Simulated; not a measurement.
# Ti: the cost of one run

Program: an electronic-structure code, driven from Python. The levels of theory stand in the script. These are calculated values, not measurements.

This is Ti in the fcc structure; at room conditions it is hcp.

### Step 1. Starting point

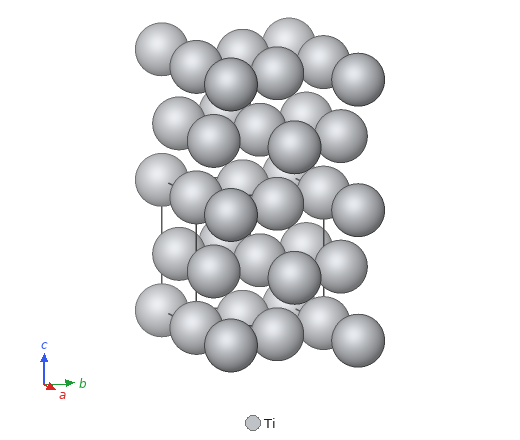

The starting structure, viewed slightly off an axis; titanium light grey. 2×1×2 cells are drawn. The cell is the conventional one. Atoms on cell faces are repeated.

The script holds or builds the structure itself.

### Step 2. The script

File lattice_ti.py:

```python
import warnings

import dft
import numpy as np

def edges_and_angles(cell):
    cell = np.asarray(cell)
    a, b, c = np.linalg.norm(cell, axis=1)
    cosines = cell[1] @ cell[2] / (b * c), cell[0] @ cell[2] / (a * c), cell[0] @ cell[1] / (a * b)
    return (a, b, c, *np.degrees(np.arccos(cosines)))


def main() -> None:
    warnings.simplefilter("ignore", dft.DeckWarning)

    cell = (
        dft.Lattice.fcc(4.06)
        .space_group(225)
        .atom("Ti", (0.0, 0.0, 0.0))
        .primitive()
    )

    calc = (
        cell.calculation()
        .kpoints(mesh=(15, 15, 15))
        .occupations("fermi_dirac", width=0.05)
        .relax(cell=True, force_tolerance=0.03, max_steps=40)
    )

    levels = [("r2scan", "d4"), ("blyp", "d3bj"), ("lda", "none")]
    print("level            a       b       c    alpha   beta  gamma  V/atom  steps")
    for name, dispersion in levels:
        seen = []
        run = calc.functional(name, dispersion=dispersion).session().plan()
        outcome = run.execute(on_event=lambda e: seen.append(e) if e["event"] == "relax_step" else None)
        cell = outcome.lattice.cell_ang
        label = name if dispersion == "none" else f"{name}+{dispersion}"
        print("{:13s} {:7.4f} {:7.4f} {:7.4f} {:6.2f} {:6.2f} {:6.2f}".format(label, *edges_and_angles(cell)), f"{abs(np.linalg.det(cell)) / len(outcome.lattice.sites):7.3f} {len(seen):5d}")


if __name__ == "__main__":
    main()
```

### Step 3. What the engine is handed

The package turns the script's settings into the engine's input (first run):

```yaml
crystal:
  lattice:
    bravais: fcc
    a: 4.06
  space_group: 225
  atoms:
    - { symbol: Ti, position: [0.0, 0.0, 0.0] }
  reduce_to_primitive: true
kpoints:
  mp_grid:
    grid: [15, 15, 15]
hamiltonian:
  xc: r2scan
  dispersion: d4
scf:
  occupations:
    method: fermi_dirac
    width: 0.05
relax:
  f_tol: 0.03
  max_steps: 40
  cell: {}
```

### Step 4. The run

Started as:

```bash
python lattice_ti.py
```

**Question.** How long does this script take on 1 thread of Arm Neoverse V2, shared host, and how much memory does it need?

About 21 s, with a peak of 0.44 GiB.
